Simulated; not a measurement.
**Charge state 0 of V_Zn-H2 in ZnO (P6_3mc)**

How does the lattice of ZnO (P6_3mc) respond to V_Zn-H2 at charge 0, and which states lie at the filling edge? The model is a cell of 72 host atoms with 1 Zn taken out and 2 H put in.

Calculated with an electronic-structure code; plane-wave PAW DFT, r2SCAN; relaxation and single points of a defect supercell.

## (1) The structure

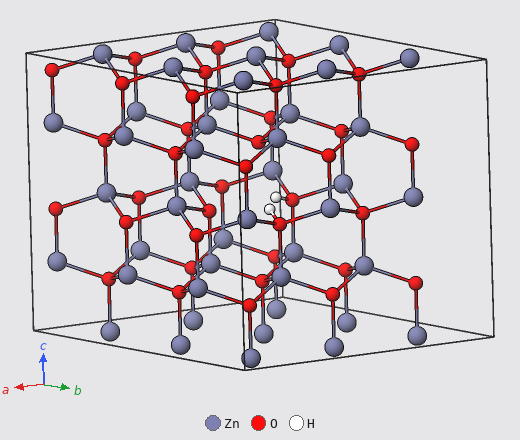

The starting structure, seen from a free direction (zinc blue, oxygen red, hydrogen white). Some periodic images of atoms are drawn too.

The cell holds 73 atoms: 35 Zn, 36 O and 2 H. Its edges and angles: a = 9.705 Å, b = 9.705 Å, c = 10.424 Å, α = 90.0°, β = 90.0°, γ = 120.0°. It derives from ZnO (space group P6_3mc). Nearest the centre at fractional (0.444, 0.556, 0.500): H73 at 0.97 Å, H72 at 0.97 Å, O11 at 1.97 Å, O42 at 1.97 Å, O35 at 1.97 Å, O39 at 1.98 Å, Zn40 at 3.21 Å, Zn9 at 3.21 Å.

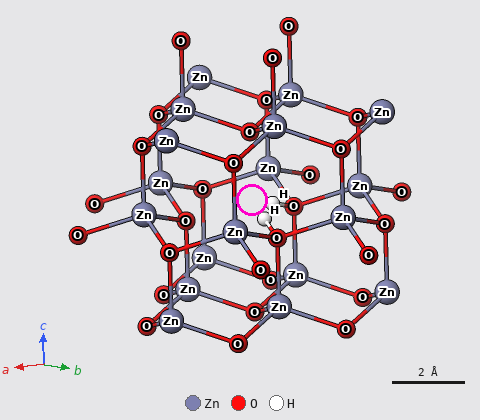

The atoms within 5 Å of the centre. A ring marks the centre wherever it is empty.

Coordinates:

```xyz
73
Lattice="9.7047 0.0000 0.0000 -4.8523 8.4045 0.0000 0.0000 0.0000 10.4244" Properties=species:S:1:pos:R:3 pbc="T T T"
Zn    1.6174    0.9338    2.6083
Zn    0.0000    1.8677    0.0022
O     1.6174    0.9338    4.5862
O     0.0000    1.8677    1.9801
Zn    1.6174    0.9338    7.8205
Zn    0.0000    1.8677    5.2144
O     1.6174    0.9338    9.7984
O     0.0000    1.8677    7.1923
Zn    0.0000    3.7353    2.6083
Zn   -1.6174    4.6692    0.0022
O     0.0000    3.7353    4.5862
O    -1.6174    4.6692    1.9801
Zn    0.0000    3.7353    7.8205
Zn   -1.6174    4.6692    5.2144
O     0.0000    3.7353    9.7984
O    -1.6174    4.6692    7.1923
Zn   -1.6174    6.5368    2.6083
Zn   -3.2349    7.4707    0.0022
O    -1.6174    6.5368    4.5862
O    -3.2349    7.4707    1.9801
Zn   -1.6174    6.5368    7.8205
Zn   -3.2349    7.4707    5.2144
O    -1.6174    6.5368    9.7984
O    -3.2349    7.4707    7.1923
Zn    4.8523    0.9338    2.6083
Zn    3.2349    1.8677    0.0022
O     4.8523    0.9338    4.5862
O     3.2349    1.8677    1.9801
Zn    4.8523    0.9338    7.8205
Zn    3.2349    1.8677    5.2144
O     4.8523    0.9338    9.7984
O     3.2349    1.8677    7.1923
Zn    3.2349    3.7353    2.6083
Zn    1.6174    4.6692    0.0022
O     3.2349    3.7353    4.5862
O     1.6174    4.6692    1.9801
Zn    3.2349    3.7353    7.8205
O     3.2349    3.7353    9.7984
O     1.6174    4.6692    7.1923
Zn    1.6174    6.5368    2.6083
Zn    0.0000    7.4707    0.0022
O     1.6174    6.5368    4.5862
O     0.0000    7.4707    1.9801
Zn    1.6174    6.5368    7.8205
Zn    0.0000    7.4707    5.2144
O     1.6174    6.5368    9.7984
O     0.0000    7.4707    7.1923
Zn    8.0872    0.9338    2.6083
Zn    6.4698    1.8677    0.0022
O     8.0872    0.9338    4.5862
O     6.4698    1.8677    1.9801
Zn    8.0872    0.9338    7.8205
Zn    6.4698    1.8677    5.2144
O     8.0872    0.9338    9.7984
O     6.4698    1.8677    7.1923
Zn    6.4698    3.7353    2.6083
Zn    4.8523    4.6692    0.0022
O     6.4698    3.7353    4.5862
O     4.8523    4.6692    1.9801
Zn    6.4698    3.7353    7.8205
Zn    4.8523    4.6692    5.2144
O     6.4698    3.7353    9.7984
O     4.8523    4.6692    7.1923
Zn    4.8523    6.5368    2.6083
Zn    3.2349    7.4707    0.0022
O     4.8523    6.5368    4.5862
O     3.2349    7.4707    1.9801
Zn    4.8523    6.5368    7.8205
Zn    3.2349    7.4707    5.2144
O     4.8523    6.5368    9.7984
O     3.2349    7.4707    7.1923
H     1.6175    5.5901    4.9046
H     0.8199    4.2087    4.9046
```

The host's dielectric constants go in as inputs: (5.30, 5.30, 5.34) for the electrons alone, (10.07, 10.07, 10.93) with the ions, from a response run on this crystal (DFPT, PBEsol) at that run's own cell.

The cell's shortest repeat is 9.7 Å.

## (2) Geometry, r2SCAN

Each atom starts 0.05 Å or so off its site in a random direction: a symmetric start keeps its symmetry, and would miss off-centre moves and Jahn–Teller distortions. Forces are taken at one point at (¼, ¼, ¼).

q0.relax/input.yaml

```yaml
crystal:
  lattice:
    - [3.23489549, 0.0, 0.0]
    - [-1.61744775, 2.80150168, 0.0]
    - [0.0, 0.0, 5.2122085]
  atoms:
    - { symbol: Zn, position: [0.66666667, 0.33333333, 0.50041752] }
    - { symbol: Zn, position: [0.33333333, 0.66666667, 0.00041752] }
    - { symbol: O, position: [0.66666667, 0.33333333, 0.87989248] }
    - { symbol: O, position: [0.33333333, 0.66666667, 0.37989248] }
  supercell: [3, 3, 2]
  defects:
    - { vacancy: 37 }
    - { interstitial: { symbol: H, position: [0.499234, 0.665134, 0.470494] } }
    - { interstitial: { symbol: H, position: [0.334866, 0.500766, 0.470494] } }
basis:
  ecutwfc: 500
  xc_grid: 2
hamiltonian:
  xc: r2scan
  pseudopotentials: { kind: paw, paw: { folder: soft_1 } }
kpoints:
  mp_grid: { grid: [1, 1, 1], shift: [0.25, 0.25, 0.25] }
scf:
  occupations: { method: fixed }
  max_iter: 100
output:
  forces: true
  charged_corrections:
    epsilon: [5.3, 5.3, 5.34]
    static_epsilon: [10.07, 10.07, 10.93]
    defect_position: [0.444444, 0.555556, 0.500209]
relax:
  f_tol: 0.02
  max_steps: 80
  random_displacement: { amplitude: 0.05, seed: 2389 }
checkpoint:
  write: "../q0.relax.run"
  compress: false
  write_wavefunctions: true
  write_every: 100000
```

Command:

```bash
$ dft run input.yaml --threads 4 --pin off --max-ram 15073MiB --backend cpu --events-out ev --progress --plain --runs-dir out
```

Numbers of over 12 decimals in the logs are rounded to 6 here.

What it wrote:

```text
[... repeated set-up lines and file paths are left out, and long positions are rounded to six places ...]
Engine: dft, aarch64-unknown-linux-gnu
Pseudopotentials: kind: paw
Pseudopotential: Zn, paw, valence charge 12, recommended cutoff 500 eV (meta_gga), soft_1/Zn.paw
Pseudopotential: O, paw, valence charge 6, recommended cutoff 500 eV (meta_gga), soft_1/O.paw
Pseudopotential: H, paw, valence charge 1, recommended cutoff 500 eV (meta_gga), soft_1/H.paw
Functional definition: r2SCAN
  parameter k0 = 0.174
  parameter k1 = 0.065
  parameter a1 = 4.9479
  exchange = r2scan_x(k0 = k0, k1 = k1, a1 = a1)
  correlation = r2scan_c
Crystal: 73 atoms, lattice volume = 850.248 Å³
Basis set: ecut = 500 eV, 21561 PW (Γ), exchange–correlation on 144×144×160 points (8 copies of the dense FFT grid, shifted against one another)
Bands: 392, of which v1, the nominal top of the filled ones, is band 319 counted from 1 (318 counted from 0)
Symmetry: 1 space group operations
k-points: 1
Non-local potential: Zn, projectors of the file, l = 0: 2, l = 1: 2, l = 2: 3, l = 3: 1
Non-local potential: O, projectors of the file, l = 0: 2, l = 1: 2, l = 2: 1
Non-local potential: H, projectors of the file, l = 0: 2, l = 1: 1
PAW form: soft (Blöchl's): semilocal exchange-correlation on the pseudo side does not see the compensation charge
PAW frozen core: Zn, regenerated for the run's functional (the file was generated under x = pbe(κ = 0.804, μ = 0.219515), c = pbe(β = 0.066725))
PAW frozen core: O, regenerated for the run's functional (the file was generated under x = pbe(κ = 0.804, μ = 0.219515), c = pbe(β = 0.066725))
PAW one-centre angular grid: Zn, 590 points (default); XC on 160 Gauss nodes
PAW one-centre angular grid: O, 302 points (default); XC on 160 Gauss nodes
PAW one-centre angular grid: H, 302 points (default); XC on 160 Gauss nodes
Initial density: superposition of atomic densities (chi_scale 0.1, normalization cell, long waves kept (reshape's long-wave potential 0.34 eV rms))
Initial wavefunctions: pseudopotential atomic-orbital guess
Functional: x = r2scan, c = r2scan; τ floored in thin density (d = 2e-4 eV/Å³)
SCF iter   1: F=—  HF=-136941.048074 eV  |F-HF|=—  |Δ(HF+E_count)|=         —  Δρ=1.25e-1  dr2=7.33e1  dr2_τ=1.66e0  ethr=3.10e-3  ⟨swp⟩=4.0  Hψ=1425  notcnv=0  defer=70
preconditioner: auto → Resta (q_TF=auto, 2.601 Å⁻¹)  ε∞=5.6  [insulator: Δε(μ)=2.422 eV  Ē_g=15.012 eV  n_scr=242 (ndim 8)  ℏωp=32.2 eV  f_vac=0.001  ε∞_Penn≈5.6]
SCF iter   2: F=—  HF=-136922.649393 eV  |F-HF|=—  |Δ(HF+E_count)|=    1.84e1  Δρ=3.09e-2  dr2=7.92e0  dr2_τ=3.28e-1  ethr=3.10e-3  ⟨swp⟩=3.0  Hψ=718  notcnv=0  defer=70
SCF iter   3: F=—  HF=-136921.562722 eV  |F-HF|=—  |Δ(HF+E_count)|=    1.09e0  Δρ=2.16e-2  dr2=3.61e0  dr2_τ=7.70e-2  ethr=1.24e-3  ⟨swp⟩=2.0  Hψ=710  notcnv=0  defer=70
SCF iter   4: F=—  HF=-136921.447736 eV  |F-HF|=—  |Δ(HF+E_count)|=   1.15e-1  Δρ=8.85e-3  dr2=3.81e-1  dr2_τ=1.16e-2  ethr=5.66e-4  ⟨swp⟩=3.0  Hψ=648  notcnv=0  defer=71
SCF iter   5: F=—  HF=-136921.644954 eV  |F-HF|=—  |Δ(HF+E_count)|=   1.97e-1  Δρ=3.86e-3  dr2=9.98e-2  dr2_τ=5.08e-3  ethr=5.98e-5  ⟨swp⟩=3.0  Hψ=748  notcnv=0  defer=71
SCF iter   6: F=—  HF=-136921.618722 eV  |F-HF|=—  |Δ(HF+E_count)|=   2.62e-2  Δρ=1.53e-3  dr2=1.07e-2  dr2_τ=2.64e-4  ethr=1.56e-5  ⟨swp⟩=2.0  Hψ=646  notcnv=0  defer=71
SCF iter   7: F=—  HF=-136921.622146 eV  |F-HF|=—  |Δ(HF+E_count)|=   3.42e-3  Δρ=4.77e-4  dr2=1.36e-3  dr2_τ=4.45e-5  ethr=1.67e-6  ⟨swp⟩=2.0  Hψ=646  notcnv=0  defer=71
SCF iter   8: F=—  HF=-136921.622824 eV  |F-HF|=—  |Δ(HF+E_count)|=   6.78e-4  Δρ=3.49e-4  dr2=5.55e-4  dr2_τ=1.83e-5  ethr=2.14e-7  ⟨swp⟩=3.0  Hψ=660  notcnv=0  defer=70
SCF iter   9: F=—  HF=-136921.622557 eV  |F-HF|=—  |Δ(HF+E_count)|=   2.67e-4  Δρ=6.62e-5  dr2=3.45e-5  dr2_τ=1.19e-6  ethr=8.70e-8  ⟨swp⟩=3.0  Hψ=611  notcnv=0  defer=70
SCF iter  10: F=-136921.622558 eV  HF=-136921.622564 eV  |F-HF|=5.97e-6  |Δ(HF+E_count)|=   7.07e-6  Δρ=3.41e-5  dr2=7.67e-6  dr2_τ=7.47e-7  ethr=1.57e-9  ⟨swp⟩=5.0  Hψ=1344  notcnv=0
SCF 1 converged in 10 iterations: F = -136921.622558 eV  dr2 = 7.67e-6
  greatest PAW one-centre occupation: 0.987 electrons in one spin orbital (limit 2), on the Zn atom at site 5 (counted from 0), in its partial waves of l = 2
relax step   1: F+E_penalty+E_count = -136921.62255803 eV  Δ(F+E_penalty+E_count) = +0.000e0 eV  max|allowed force component| = 1.695e0 eV/Å  Δτ_max = 0.0000 Å  (10 SCF iters, dr2 threshold 1.00e-5 eV, accepted)
[... the SCF cycles and remarks between the steps are left out from here to the last step ...]
relax step   2: F+E_penalty+E_count = -136922.66949508 eV  Δ(F+E_penalty+E_count) = -1.047e0 eV  max|allowed force component| = 1.029e0 eV/Å  Δτ_max = 0.1953 Å  (7 SCF iters, dr2 threshold 1.00e-4 eV, accepted)
relax step   3: F+E_penalty+E_count = -136923.24448565 eV  Δ(F+E_penalty+E_count) = -5.750e-1 eV  max|allowed force component| = 5.505e-1 eV/Å  Δτ_max = 0.0760 Å  (7 SCF iters, dr2 threshold 6.62e-5 eV, accepted)
relax step   4: F+E_penalty+E_count = -136923.29967143 eV  Δ(F+E_penalty+E_count) = -5.519e-2 eV  max|allowed force component| = 5.312e-2 eV/Å  Δτ_max = 0.0344 Å  (5 SCF iters, dr2 threshold 8.68e-5 eV, accepted)
relax step   5: F+E_penalty+E_count = -136923.29968221 eV  Δ(F+E_penalty+E_count) = -1.078e-5 eV  max|allowed force component| = 5.304e-2 eV/Å  Δτ_max = 0.0000 Å  (5 SCF iters, accepted)
relax step   6: F+E_penalty+E_count = -136923.30138384 eV  Δ(F+E_penalty+E_count) = -1.702e-3 eV  max|allowed force component| = 2.407e-2 eV/Å  Δτ_max = 0.0270 Å  (7 SCF iters, accepted)
SCF iter   1: F=—  HF=-136923.300688 eV  |F-HF|=—  |Δ(HF+E_count)|=         —  Δρ=2.40e-4  dr2=1.54e-4  dr2_τ=1.22e-3  ethr=2.67e-7  ⟨swp⟩=5.0  Hψ=1114  notcnv=0  defer=71
SCF iter   2: F=—  HF=-136923.300949 eV  |F-HF|=—  |Δ(HF+E_count)|=   2.61e-4  Δρ=1.29e-4  dr2=4.15e-5  dr2_τ=5.06e-6  ethr=2.41e-8  ⟨swp⟩=2.0  Hψ=745  notcnv=0  defer=67
SCF iter   3: F=—  HF=-136923.301658 eV  |F-HF|=—  |Δ(HF+E_count)|=   7.09e-4  Δρ=2.67e-5  dr2=3.75e-6  dr2_τ=5.56e-7  ethr=6.50e-9  ⟨swp⟩=3.0  Hψ=645  notcnv=0  defer=67
SCF iter   4: F=—  HF=-136923.301659 eV  |F-HF|=—  |Δ(HF+E_count)|=   8.98e-7  Δρ=1.07e-5  dr2=7.20e-7  dr2_τ=7.81e-8  ethr=5.87e-10  ⟨swp⟩=2.0  Hψ=644  notcnv=0  defer=67
SCF iter   5: F=—  HF=-136923.301659 eV  |F-HF|=—  |Δ(HF+E_count)|=   5.88e-8  Δρ=4.58e-6  dr2=1.72e-7  dr2_τ=6.39e-9  ethr=1.13e-10  ⟨swp⟩=2.0  Hψ=644  notcnv=0  defer=67
SCF iter   6: F=-136923.301659 eV  HF=-136923.301659 eV  |F-HF|=8.08e-8  |Δ(HF+E_count)|=   6.11e-8  Δρ=3.56e-6  dr2=7.18e-8  dr2_τ=3.58e-9  ethr=1.57e-11  ⟨swp⟩=5.0  Hψ=1318  notcnv=0
SCF 7 converged in 6 iterations: F = -136923.301659 eV  dr2 = 7.18e-8
relax step   7: F+E_penalty+E_count = -136923.30165942 eV  Δ(F+E_penalty+E_count) = -2.756e-4 eV  max|allowed force component| = 5.002e-3 eV/Å  Δτ_max = 0.0068 Å  (6 SCF iters, accepted)
NSCF: frozen V_eff on 1 k-points
the band table was solved once a step of the walk had ended and its energy, with any forces and stress, was formed, with the checks that follow a solve (1540 applications of the Hamiltonian). They found nothing against the state; [...]
iter 1 solved again at ethr=1.13e-11 eV; its pass at ethr=3.10e-3 eV (dr2=7.18e-8 eV) is discarded
SCF iter   1: F=—  HF=-136923.301659 eV  |F-HF|=—  |Δ(HF+E_count)|=         —  Δρ=3.56e-6  dr2=7.18e-8  dr2_τ=3.58e-9  ethr=1.13e-11  ⟨swp⟩=1.0  Hψ=1088  notcnv=0
SCF iter   2: F=-136923.301659 eV  HF=-136923.301659 eV  |F-HF|=5.03e-9  |Δ(HF+E_count)|=   2.26e-8  Δρ=9.87e-7  dr2=1.20e-8  dr2_τ=9.19e-10  ethr=1.12e-11  ⟨swp⟩=4.0  Hψ=1254  notcnv=0
SCF 8 converged in 2 iterations: F = -136923.301659 eV  dr2 = 1.20e-8
NSCF: frozen V_eff on 1 k-points
the band table was solved once a step of the walk had ended and its energy, with any forces and stress, was formed, with the checks that follow a solve (1119 applications of the Hamiltonian). They found nothing against the state; [...]
SCF converged after 2 iterations
Free energy (F): -136923.301659 eV
Harris-Foulkes:  -136923.301659 eV  (|F-HF|=5.03e-9)
Internal energy: -136923.301659 eV  (E = F + TS)
E sigma→0 (E₀):  -136923.301659 eV
Fermi energy:    6.559692 eV
--- Per-component energies (eV) ---
  E_band       = 685.185740
  E_kinetic    = 11219.650173
  E_local      = -79343.078446  (includes V_loc(G=0)·N_el)
  E_nonlocal   = 30985.039015
  E_hartree    = 29994.608899
  E_xc         = -4992.151656
  E_vxc        = -5460.017239  (∫ρ·V_xc dr)
  E_paw        = -73089.302263  (= ΣΔE_a)
  E_vpaw       = -17028.491993  (= ΣTr[D̂ρ^β])
  E_aug_tail   = 0.011615  (compensation charges beyond the density's cutoff)
  E_vtau       = 322.856258  (kinetic-family band-sum trace: ∫τ·v_τ [+ j·A + Jᵃ·Aᵃ] dr)
  E_ewald      = -51690.537526
  E_core_change = -7.541471  (= ΣΔE_core)
  E_smearing   = -0.000000  (= −TS)
  E_closure    = 0.000000  (closes the sum)
  Σ components = -136923.301659   (vs F -136923.301659, Δ=0.00e0)
--- Forces (eV/Å), atoms counted from 1 ---
  atom   1  Zn    -0.00018375     0.00015348    -0.00080902
  atom   2  Zn     0.00125500     0.00047697    -0.00256982
  [... 6 atoms left out ...]
  atom   9  Zn     0.00012414    -0.00129912    -0.00160604
  [... 1 atom left out ...]
  atom  11  O     -0.00462563    -0.00153958     0.00292769
  [... 1 atom left out ...]
  atom  13  Zn     0.00217264    -0.00368462    -0.00234380
  [... 21 atoms left out ...]
  atom  35  O     -0.00172194     0.00079683     0.00250792
  [... 3 atoms left out ...]
  atom  39  O      0.00030458     0.00201965     0.00328059
  atom  40  Zn     0.00123703     0.00154519    -0.00403841
  [... 1 atom left out ...]
  atom  42  O     -0.00215695     0.00067182     0.00343428
  [... 1 atom left out ...]
  atom  44  Zn     0.00319795    -0.00218292    -0.00148491
  [... 27 atoms left out ...]
  atom  72  H     -0.00078802    -0.00352826    -0.00240206
  atom  73  H      0.00370415     0.00333486    -0.00301710
  max |Σ_I F_I| component: 6.15e-3 eV/Å
--- Band table (eV) ---
  k-point 0: bands = ["-14.0230", "-13.8975", "-12.2826", "-12.1704", [... 384 left out ...] "17.5765", "17.6103", "17.6448", "17.7023"]
--- Relaxed structure (7 steps of the walk, 7 accepted, 0 SCFs on fresh bases) ---
  F+E_penalty+E_count = -136923.30165942 eV   max|allowed force component| = 5.002e-3 eV/Å
  atoms:
    - { symbol: Zn, position: [0.223876, 0.110869, 0.249750] }
    - { symbol: Zn, position: [0.111077, 0.222525, -0.000264] }
    [... 6 atoms left out ...]
    - { symbol: Zn, position: [0.225241, 0.444406, 0.243582] }
    [... 1 atom left out ...]
    - { symbol: O, position: [0.218250, 0.439131, 0.440326] }
    [... 1 atom left out ...]
    - { symbol: Zn, position: [0.226852, 0.447291, 0.748447] }
    [... 21 atoms left out ...]
    - { symbol: O, position: [0.554078, 0.446233, 0.437701] }
    [... 3 atoms left out ...]
    - { symbol: O, position: [0.441393, 0.559016, 0.685913] }
    - { symbol: Zn, position: [0.555836, 0.774941, 0.243665] }
    [... 1 atom left out ...]
    - { symbol: O, position: [0.561267, 0.782165, 0.440382] }
    [... 1 atom left out ...]
    - { symbol: Zn, position: [0.553143, 0.773581, 0.748436] }
    [... 27 atoms left out ...]
    - { symbol: H, position: [0.522530, 0.677425, 0.478642] }
    - { symbol: H, position: [0.323008, 0.477792, 0.478532] }
```

Elapsed: 3.7 min, on 4 threads of Arm Neoverse V2, shared host; peak memory 2.8 GiB.

Relaxation path:

```csv
step,energy less that of the first step (eV),largest force component (eV/Å)
1,0.0000,1.6945
2,-1.0469,1.0289
3,-1.6219,0.5505
4,-1.6771,0.0531
5,-1.6771,0.0530
6,-1.6788,0.0241
7,-1.6791,0.0050
```

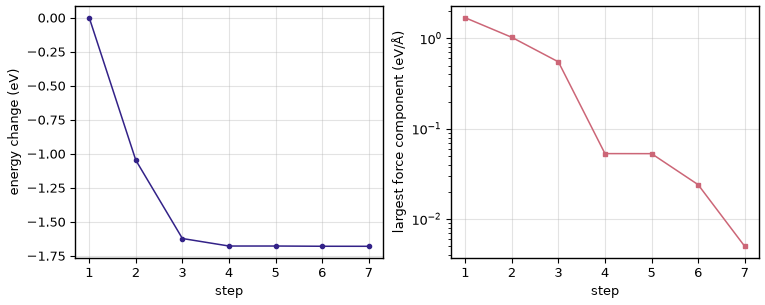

Energy and largest force along the relaxation.

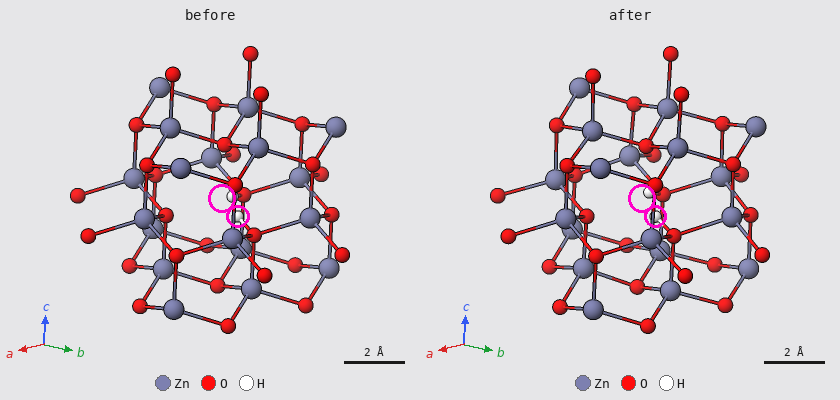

Before and after: the atoms that start within 5 Å of the centre. H72, which moves most, is ringed if it is among them. A ring with no atom in it marks the empty centre.

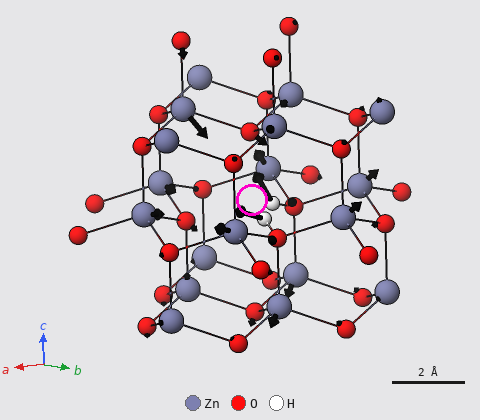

Displacements in the relaxation from the typed sites near the centre, exaggerated, the mean shift taken out; the longest in the cell stands for 0.21 Å. A ring marks the centre wherever it is empty.

The atoms that moved most (Å, from the sites as typed, ahead of the random displacement, the mean shift of all atoms taken out):

```csv
atom,dx,dy,dz,length
H72,0.168,0.101,0.085,0.213
H73,-0.002,-0.196,0.083,0.213
Zn37,-0.071,0.042,-0.103,0.132
Zn69,0.091,0.048,0.037,0.109
Zn6,0.004,-0.102,0.037,0.108
Zn9,0.031,-0.003,-0.069,0.076
Zn40,0.018,-0.026,-0.069,0.076
Zn30,-0.018,0.072,-0.013,0.075
```

The largest force component ends at 0.0050 eV/Å, within the tolerance of 0.02 eV/Å. The energy fell by 1.68 eV, counted from the randomly displaced start.

Neighbours of the ideal centre at the end:

```csv
atom,distance (Å)
H73,1.058
H72,1.062
O39,1.937
O35,1.952
O11,2.001
O42,2.004
Zn37,3.073
Zn30,3.161
Zn61,3.162
Zn13,3.169
Zn44,3.171
Zn33,3.177
```

Neighbours of the added atoms: H72: O42 0.98, H73 1.94, O39 2.39 Å; H73: O11 0.98, H72 1.94, O39 2.39 Å.

(Part 1 of 2 ends here.)

[Logs are printed without paths, hosts, clocks, repeated set-up lines and the standing remarks that a program may print on its own settings, such as how far it seeks lower states.]

[Hosts, paths, dates, database ids (printed as entryN), source tags and the programs' standing remarks are cut or masked in the printed files.]

[A defect's name tells the site on which it was built; relaxed atoms can leave that site.]

[For some hosts the program warned that the k-mesh of the response run may be too coarse for force constants and the static dielectric constant; such warnings are not shown here.]
